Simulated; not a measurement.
**CN (quartet): one geometry, many settings at distance N1–C2 = 1.863 Å**

Aim: run CN (quartet) at one geometry under a spread of methods and options, and see what each costs and gives.

Computed with an electronic-structure code, Gaussian basis. Level: the settings change from run to run.

14 further runs of the same task are left out: 1 for a known fault of the program, 11 that didn't finish, 2 set aside as unsound or not needed.

## Step 1: The geometry

The geometry derives from a PBE0/def2-TZVP stationary point (not a proven minimum). One bond is set to the value named and the two fragments are kept rigid.

2 atoms, charge 0, spin multiplicity 4.

Atoms are counted from 1 here; the program's logs count them from 0.

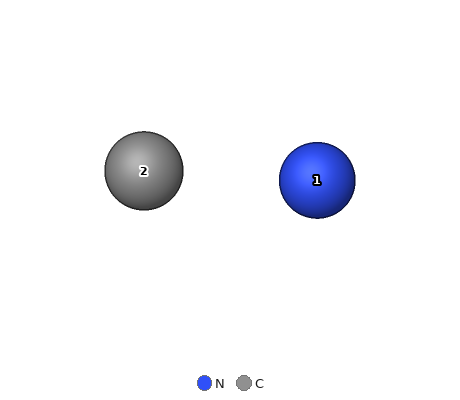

The geometry (nitrogen blue, carbon grey); atoms are numbered from 1 in the order of the file.

## Step 2: MP2 on ROHF/6-31G

The input, in.yaml:

```yaml
crystal:
  periodic: [false, false, false]
  atoms:
    - {symbol: N, position_ang: [0.000000, 0.000000, 0.000000]}
    - {symbol: C, position_ang: [0.000000, 0.000000, 1.863000]}
basis:
  gaussian: {orbitals: 6-31G}
magnetization: {spin_polarized: false, initial_magnetization: 3}
hamiltonian: {pseudopotentials: {relativity: scalar}}
correlation: {method: mp2, electrons: outside_noble_gas}
scf: {lower_state_search: light}
output: {forces: true}
```

On the command line:

```
> dft run in.yaml --threads 1 --pin off --events-out ev --progress --plain --max-ram 2393MiB
```

Output:

```text
Functional definition: HF
  name "HF"
  cite "Fock, Z. Phys. 61, 126 (1930) doi:10.1007/BF01340294"
  parent pbe
  exchange = exact_x
  correlation = 0
259 factors; integrals over basis functions are off by at most 1.8e-4 eV
mean field evaluation 1: about -2503.8079 eV, gradient 9.1e0 eV
mean field evaluation 2: about -2503.8094 eV, gradient 9.1e0 eV
mean field evaluation 4: about -2504.6911 eV, gradient 1.5e0 eV
mean field evaluation 8: about -2504.7179 eV, gradient 5.6e-2 eV
mean field evaluation 16: about -2502.2839 eV, gradient 4.4e-1 eV
mean field evaluation 32: about -2503.2291 eV, gradient 4.6e-6 eV
mean field evaluation 64: about -2502.3106 eV, gradient 1.8e0 eV
mean field evaluation 96: about -2504.4938 eV, gradient 7.9e0 eV
mean field -2504.71787774 eV, -92.0466842482 hartree, gradient 2.1e-6 eV, S^2 3.750000; 10 other end points of the search recorded, 0 dependent functions left out
mean field evaluation 128: about -2504.9652 eV, gradient 9.9e-1 eV
mean field evaluation 160: about -2505.1230 eV, gradient 2.9e-2 eV
mean field evaluation 192: about -2504.9709 eV, gradient 4.6e-1 eV
2 core orbitals not correlated: weight in the atoms' cores, before any rotation towards them, 1.000 or more for the frozen orbitals, at most 0.000 for the correlated occupied ones
reference -2504.71787774 eV, -92.0466842482 hartree; 6, 3 occupied and 10, 13 virtual orbitals, 259 factors
second order -2.88541571 eV of doubles, -0.05597671 eV of singles
the calculation of the forces begins
Total energy: -2507.65927016 eV, -92.1547784258 hartree
Relativity: scalar
Atom 0 at     0.000000     0.000000     0.000000 Å, force    -0.000000    -0.000000     2.158807 eV/Å
Atom 1 at     0.000000     0.000000     1.863000 Å, force     0.000000     0.000000    -2.158807 eV/Å
Dipole moment:     0.000000    -0.000000     0.156291 e Å
```

Wall time 0.48 s (1 thread of Arm Neoverse V1, shared host).

## Step 3: NEVPT2(5,9)/6-31G

The input, in.yaml:

```yaml
crystal:
  periodic: [false, false, false]
  atoms:
    - {symbol: N, position_ang: [0.000000, 0.000000, 0.000000]}
    - {symbol: C, position_ang: [0.000000, 0.000000, 1.863000]}
basis:
  gaussian: {orbitals: 6-31G}
magnetization: {spin_polarized: false, initial_magnetization: 3}
correlation: {method: sc_nevpt2, electrons: outside_noble_gas, active_space: {window: {electrons: 5, orbitals: 9}}}
scf: {lower_state_search: off}
```

Launched as before.

Output:

```text
Functional definition: HF
  name "HF"
  cite "Fock, Z. Phys. 61, 126 (1930) doi:10.1007/BF01340294"
  parent pbe
  exchange = exact_x
  correlation = 0
these checks for a lower state are left out or cut short: stability, starts, cluster_reference, orbital_swaps, neighbouring_geometries, increment
259 factors; integrals over basis functions are off by at most 1.8e-4 eV
mean field evaluation 1: about -2502.6647 eV, gradient 9.1e0 eV
mean field evaluation 2: about -2502.6661 eV, gradient 9.1e0 eV
mean field evaluation 4: about -2503.5472 eV, gradient 1.5e0 eV
mean field evaluation 8: about -2503.5740 eV, gradient 5.6e-2 eV
mean field -2503.57400056 eV, -92.0046475370 hartree, gradient 2.1e-6 eV, S^2 3.750000; 0 other end points of the search recorded, 0 dependent functions left out
reference -2503.57400056 eV, -92.0046475370 hartree; 8, 5 occupied and 10, 13 virtual orbitals, 259 factors
state -2505.62702480 eV, -92.0800947864 hartree
state -2505.62702480 eV, -92.0800947864 hartree; corrected -2506.92442044 eV, -92.1277731967 hartree
Total energy: -2506.92442044 eV, -92.1277731967 hartree
Checks for a lower state left out: stability, starts, cluster_reference, orbital_swaps, neighbouring_geometries, increment
```

It took 2.5 s on 1 thread of Arm Neoverse V1, shared host.

From the report: 558 determinants; active occupations 1.86, 1.01, 0.99, 0.98, 0.13, 0.01, 0.01, 0.00, 0.00.

## Step 4: MRCISD+Q(relaxed)(7,6)/6-31G

The input, in.yaml:

```yaml
crystal:
  periodic: [false, false, false]
  atoms:
    - {symbol: N, position_ang: [0.000000, 0.000000, 0.000000]}
    - {symbol: C, position_ang: [0.000000, 0.000000, 1.863000]}
basis:
  gaussian: {orbitals: 6-31G}
magnetization: {spin_polarized: false, initial_magnetization: 3}
correlation: {method: fic_mrcisd_q_relaxed, electrons: outside_noble_gas, active_space: {window: {electrons: 7, orbitals: 6}}}
scf: {lower_state_search: off}
```

The command is unchanged.

Output:

```text
Functional definition: HF
  name "HF"
  cite "Fock, Z. Phys. 61, 126 (1930) doi:10.1007/BF01340294"
  parent pbe
  exchange = exact_x
  correlation = 0
these checks for a lower state are left out or cut short: stability, starts, cluster_reference, orbital_swaps, neighbouring_geometries, increment
259 factors; integrals over basis functions are off by at most 1.8e-4 eV
mean field evaluation 1: about -2502.6647 eV, gradient 9.1e0 eV
mean field evaluation 2: about -2502.6661 eV, gradient 9.1e0 eV
mean field evaluation 4: about -2503.5472 eV, gradient 1.5e0 eV
mean field evaluation 8: about -2503.5740 eV, gradient 5.6e-2 eV
mean field -2503.57400056 eV, -92.0046475370 hartree, gradient 2.1e-6 eV, S^2 3.750000; 0 other end points of the search recorded, 0 dependent functions left out
reference -2503.57400056 eV, -92.0046475370 hartree; 8, 5 occupied and 10, 13 virtual orbitals, 259 factors
state -2504.11695903 eV, -92.0246008931 hartree
contracted CI cycle   1: correlation 0.00000000 eV, 0.0000000000 hartree, residual 1.30e1 eV
contracted CI cycle   2: correlation -2.94390407 eV, -0.1081864790 hartree, residual 3.05e0 eV
contracted CI cycle   3: correlation -3.15689155 eV, -0.1160136246 hartree, residual 1.69e0 eV
contracted CI cycle   4: correlation -3.22969548 eV, -0.1186891199 hartree, residual 7.24e-1 eV
contracted CI cycle   5: correlation -3.24662807 eV, -0.1193113810 hartree, residual 3.51e-1 eV
contracted CI cycle   6: correlation -3.24950586 eV, -0.1194171379 hartree, residual 1.46e-1 eV
contracted CI cycle   7: correlation -3.25011403 eV, -0.1194394875 hartree, residual 7.17e-2 eV
contracted CI cycle   8: correlation -3.25027109 eV, -0.1194452594 hartree, residual 3.78e-2 eV
contracted CI cycle   9: correlation -3.25030645 eV, -0.1194465588 hartree, residual 1.93e-2 eV
contracted CI cycle  10: correlation -3.25031671 eV, -0.1194469358 hartree, residual 1.09e-2 eV
contracted CI cycle  11: correlation -3.25032053 eV, -0.1194470764 hartree, residual 7.96e-3 eV
contracted CI cycle  12: correlation -3.25032239 eV, -0.1194471447 hartree, residual 5.04e-3 eV
contracted CI cycle  13: correlation -3.25032307 eV, -0.1194471696 hartree, residual 2.33e-3 eV
contracted CI cycle  14: correlation -3.25032322 eV, -0.1194471753 hartree, residual 1.14e-3 eV
contracted CI cycle  15: correlation -3.25032325 eV, -0.1194471764 hartree, residual 5.59e-4 eV
state -2504.11695903 eV, -92.0246008931 hartree; corrected -2507.69489885 eV, -92.1560877560 hartree
Total energy: -2507.69489885 eV, -92.1560877560 hartree
Checks for a lower state left out: stability, starts, cluster_reference, orbital_swaps, neighbouring_geometries, increment
```

It took 0.81 s on 1 thread of Arm Neoverse V1, shared host.

From the report: 22 determinants; active occupations 2.00, 1.95, 1.00, 1.00, 1.00, 0.05.

## Step 5: MRCISD+Q(relaxed)(3,5)/STO-3G

The input, in.yaml:

```yaml
crystal:
  periodic: [false, false, false]
  atoms:
    - {symbol: N, position_ang: [0.000000, 0.000000, 0.000000]}
    - {symbol: C, position_ang: [0.000000, 0.000000, 1.863000]}
basis:
  gaussian: {orbitals: STO-3G}
magnetization: {spin_polarized: false, initial_magnetization: 3}
correlation: {method: fic_mrcisd_q_relaxed, electrons: all, active_space: {window: {electrons: 3, orbitals: 5}}}
```

The command is unchanged.

Output:

```text
Functional definition: HF
  name "HF"
  cite "Fock, Z. Phys. 61, 126 (1930) doi:10.1007/BF01340294"
  parent pbe
  exchange = exact_x
  correlation = 0
128 factors; integrals over basis functions are off by at most 1.3e-5 eV
mean field evaluation 1: about -2472.1520 eV, gradient 7.1e0 eV
mean field evaluation 2: about -2472.1871 eV, gradient 7.0e0 eV
mean field evaluation 4: about -2472.7731 eV, gradient 6.3e-1 eV
mean field evaluation 8: about -2472.7767 eV, gradient 3.7e-4 eV
mean field evaluation 16: about -2470.5457 eV, gradient 2.3e-1 eV
mean field evaluation 32: about -2470.7865 eV, gradient 4.1e-6 eV
mean field evaluation 64: about -2472.7753 eV, gradient 3.6e-1 eV
mean field -2472.77674034 eV, -90.8728690991 hartree, gradient 8.7e-7 eV, S^2 3.750000; 8 other end points of the search recorded, 0 dependent functions left out
reference -2472.77674034 eV, -90.8728690991 hartree; 8, 5 occupied and 2, 5 virtual orbitals, 128 factors
state -2472.77674034 eV, -90.8728690991 hartree
contracted CI cycle   1: correlation 0.00000000 eV, 0.0000000000 hartree, residual 7.51e0 eV
contracted CI cycle   2: correlation -1.94244499 eV, -0.0713835367 hartree, residual 3.33e0 eV
contracted CI cycle   3: correlation -2.22616721 eV, -0.0818101359 hartree, residual 1.53e0 eV
contracted CI cycle   4: correlation -2.29752281 eV, -0.0844324060 hartree, residual 7.51e-1 eV
contracted CI cycle   5: correlation -2.30466108 eV, -0.0846947325 hartree, residual 2.83e-1 eV
contracted CI cycle   6: correlation -2.30611233 eV, -0.0847480650 hartree, residual 2.48e-1 eV
contracted CI cycle   7: correlation -2.30684893 eV, -0.0847751344 hartree, residual 9.14e-2 eV
contracted CI cycle   8: correlation -2.30693878 eV, -0.0847784363 hartree, residual 4.84e-2 eV
contracted CI cycle   9: correlation -2.30695055 eV, -0.0847788691 hartree, residual 1.18e-2 eV
contracted CI cycle  10: correlation -2.30695246 eV, -0.0847789391 hartree, residual 5.79e-3 eV
contracted CI cycle  11: correlation -2.30695328 eV, -0.0847789692 hartree, residual 5.55e-3 eV
contracted CI cycle  12: correlation -2.30695378 eV, -0.0847789875 hartree, residual 3.40e-3 eV
contracted CI cycle  13: correlation -2.30695394 eV, -0.0847789935 hartree, residual 2.83e-3 eV
contracted CI cycle  14: correlation -2.30695401 eV, -0.0847789960 hartree, residual 8.80e-4 eV
contracted CI cycle   1: correlation 0.00000000 eV, 0.0000000000 hartree, residual 7.51e0 eV
contracted CI cycle   2: correlation -1.94244499 eV, -0.0713835367 hartree, residual 3.33e0 eV
contracted CI cycle   3: correlation -2.19745256 eV, -0.0807548919 hartree, residual 1.83e0 eV
contracted CI cycle   4: correlation -2.29329411 eV, -0.0842770041 hartree, residual 9.25e-1 eV
contracted CI cycle   5: correlation -2.30482557 eV, -0.0847007776 hartree, residual 3.82e-1 eV
contracted CI cycle   6: correlation -2.30666064 eV, -0.0847682151 hartree, residual 1.20e-1 eV
contracted CI cycle   7: correlation -2.30686562 eV, -0.0847757477 hartree, residual 6.10e-2 eV
contracted CI cycle   8: correlation -2.30693857 eV, -0.0847784288 hartree, residual 3.92e-2 eV
contracted CI cycle   9: correlation -2.30695117 eV, -0.0847788918 hartree, residual 1.05e-2 eV
contracted CI cycle  10: correlation -2.30695284 eV, -0.0847789533 hartree, residual 4.89e-3 eV
contracted CI cycle  11: correlation -2.30695336 eV, -0.0847789721 hartree, residual 4.70e-3 eV
contracted CI cycle  12: correlation -2.30695380 eV, -0.0847789885 hartree, residual 3.78e-3 eV
contracted CI cycle  13: correlation -2.30695398 eV, -0.0847789950 hartree, residual 1.43e-3 eV
contracted CI cycle   1: correlation 0.00000000 eV, 0.0000000000 hartree, residual 7.51e0 eV
contracted CI cycle   2: correlation -1.94244499 eV, -0.0713835367 hartree, residual 3.33e0 eV
contracted CI cycle   3: correlation -2.20281108 eV, -0.0809518142 hartree, residual 1.76e0 eV
contracted CI cycle   4: correlation -2.27516879 eV, -0.0836109109 hartree, residual 8.70e-1 eV
contracted CI cycle   5: correlation -2.30094858 eV, -0.0845583005 hartree, residual 5.26e-1 eV
contracted CI cycle   6: correlation -2.30604135 eV, -0.0847454565 hartree, residual 2.70e-1 eV
contracted CI cycle   7: correlation -2.30683232 eV, -0.0847745240 hartree, residual 8.20e-2 eV
contracted CI cycle   8: correlation -2.30690110 eV, -0.0847770516 hartree, residual 4.69e-2 eV
contracted CI cycle   9: correlation -2.30694467 eV, -0.0847786529 hartree, residual 3.07e-2 eV
contracted CI cycle  10: correlation -2.30695109 eV, -0.0847788888 hartree, residual 6.97e-3 eV
contracted CI cycle  11: correlation -2.30695251 eV, -0.0847789409 hartree, residual 7.33e-3 eV
contracted CI cycle  12: correlation -2.30695349 eV, -0.0847789770 hartree, residual 4.94e-3 eV
contracted CI cycle  13: correlation -2.30695383 eV, -0.0847789896 hartree, residual 2.24e-3 eV
contracted CI cycle  14: correlation -2.30695396 eV, -0.0847789943 hartree, residual 2.34e-3 eV
contracted CI cycle  15: correlation -2.30695401 eV, -0.0847789961 hartree, residual 8.48e-4 eV
contracted CI cycle   1: correlation 0.00000000 eV, 0.0000000000 hartree, residual 7.51e0 eV
contracted CI cycle   2: correlation -1.94244499 eV, -0.0713835367 hartree, residual 3.33e0 eV
contracted CI cycle   3: correlation -2.20201040 eV, -0.0809223898 hartree, residual 1.77e0 eV
contracted CI cycle   4: correlation -2.27537508 eV, -0.0836184919 hartree, residual 8.69e-1 eV
contracted CI cycle   5: correlation -2.30094593 eV, -0.0845582033 hartree, residual 5.24e-1 eV
contracted CI cycle   6: correlation -2.30604352 eV, -0.0847455361 hartree, residual 2.69e-1 eV
contracted CI cycle   7: correlation -2.30683351 eV, -0.0847745680 hartree, residual 8.19e-2 eV
contracted CI cycle   8: correlation -2.30690168 eV, -0.0847770732 hartree, residual 4.61e-2 eV
contracted CI cycle   9: correlation -2.30694471 eV, -0.0847786545 hartree, residual 3.06e-2 eV
contracted CI cycle  10: correlation -2.30695115 eV, -0.0847788912 hartree, residual 7.15e-3 eV
contracted CI cycle  11: correlation -2.30695253 eV, -0.0847789417 hartree, residual 7.08e-3 eV
contracted CI cycle  12: correlation -2.30695349 eV, -0.0847789771 hartree, residual 4.92e-3 eV
contracted CI cycle  13: correlation -2.30695384 eV, -0.0847789899 hartree, residual 2.29e-3 eV
contracted CI cycle  14: correlation -2.30695396 eV, -0.0847789943 hartree, residual 2.30e-3 eV
contracted CI cycle  15: correlation -2.30695401 eV, -0.0847789961 hartree, residual 8.58e-4 eV
state -2472.77674034 eV, -90.8728690991 hartree; corrected -2475.39285918 eV, -90.9690096934 hartree
state -2470.81384606 eV, -90.8007340649 hartree
contracted CI cycle   1: correlation 0.00000000 eV, 0.0000000000 hartree, residual 6.57e0 eV
contracted CI cycle   2: correlation -1.43064508 eV, -0.0525752370 hartree, residual 3.25e0 eV
contracted CI cycle   3: correlation -1.70175492 eV, -0.0625383399 hartree, residual 1.74e0 eV
contracted CI cycle   4: correlation -1.83876520 eV, -0.0675733748 hartree, residual 1.45e0 eV
contracted CI cycle   5: correlation -1.94093397 eV, -0.0713280079 hartree, residual 1.08e0 eV
contracted CI cycle   6: correlation -1.99696864 eV, -0.0733872439 hartree, residual 7.29e-1 eV
contracted CI cycle   7: correlation -2.02676482 eV, -0.0744822335 hartree, residual 5.86e-1 eV
contracted CI cycle   8: correlation -2.04754258 eV, -0.0752458020 hartree, residual 5.03e-1 eV
contracted CI cycle   9: correlation -2.05765347 eV, -0.0756173701 hartree, residual 3.17e-1 eV
contracted CI cycle  10: correlation -2.06124355 eV, -0.0757493032 hartree, residual 2.49e-1 eV
contracted CI cycle  11: correlation -2.06351406 eV, -0.0758327431 hartree, residual 1.73e-1 eV
contracted CI cycle  12: correlation -2.06551556 eV, -0.0759062968 hartree, residual 1.79e-1 eV
contracted CI cycle  13: correlation -2.06655543 eV, -0.0759445113 hartree, residual 1.10e-1 eV
contracted CI cycle  14: correlation -2.06698582 eV, -0.0759603278 hartree, residual 7.31e-2 eV
contracted CI cycle  15: correlation -2.06722185 eV, -0.0759690017 hartree, residual 5.50e-2 eV
contracted CI cycle  16: correlation -2.06734397 eV, -0.0759734897 hartree, residual 3.66e-2 eV
contracted CI cycle  17: correlation -2.06738634 eV, -0.0759750466 hartree, residual 2.58e-2 eV
contracted CI cycle  18: correlation -2.06741912 eV, -0.0759762514 hartree, residual 2.74e-2 eV
contracted CI cycle  19: correlation -2.06743911 eV, -0.0759769861 hartree, residual 1.79e-2 eV
contracted CI cycle  20: correlation -2.06744380 eV, -0.0759771584 hartree, residual 1.00e-2 eV
contracted CI cycle  21: correlation -2.06744476 eV, -0.0759771936 hartree, residual 4.27e-3 eV
contracted CI cycle  22: correlation -2.06744502 eV, -0.0759772032 hartree, residual 2.15e-3 eV
contracted CI cycle  23: correlation -2.06744516 eV, -0.0759772082 hartree, residual 2.41e-3 eV
contracted CI cycle  24: correlation -2.06744521 eV, -0.0759772102 hartree, residual 1.03e-3 eV
contracted CI cycle  25: correlation -2.06744525 eV, -0.0759772115 hartree, residual 1.41e-3 eV
contracted CI cycle  26: correlation -2.06744526 eV, -0.0759772121 hartree, residual 6.68e-4 eV
contracted CI cycle  27: correlation -2.06744527 eV, -0.0759772123 hartree, residual 3.66e-4 eV
contracted CI cycle  28: correlation -2.06744527 eV, -0.0759772123 hartree, residual 2.57e-4 eV
contracted CI cycle  29: correlation -2.06744527 eV, -0.0759772124 hartree, residual 2.01e-4 eV
contracted CI cycle  30: correlation -2.06744527 eV, -0.0759772124 hartree, residual 1.49e-4 eV
contracted CI cycle  31: correlation -2.06744527 eV, -0.0759772124 hartree, residual 1.48e-4 eV
contracted CI cycle  32: correlation -2.06744527 eV, -0.0759772124 hartree, residual 6.64e-5 eV
state -2470.81384606 eV, -90.8007340649 hartree; corrected -2473.95614430 eV, -90.9162113954 hartree
state -2472.77674034 eV, -90.8728690991 hartree; corrected -2475.39285918 eV, -90.9690096934 hartree
Total energy: -2475.39285918 eV, -90.9690096934 hartree
```

Wall time 1.1 s (1 thread of Arm Neoverse V1, shared host).

From the report: 4 determinants; active occupations 1.00, 1.00, 1.00, 0.00, 0.00.

(Part 1 of 2 ends here.)
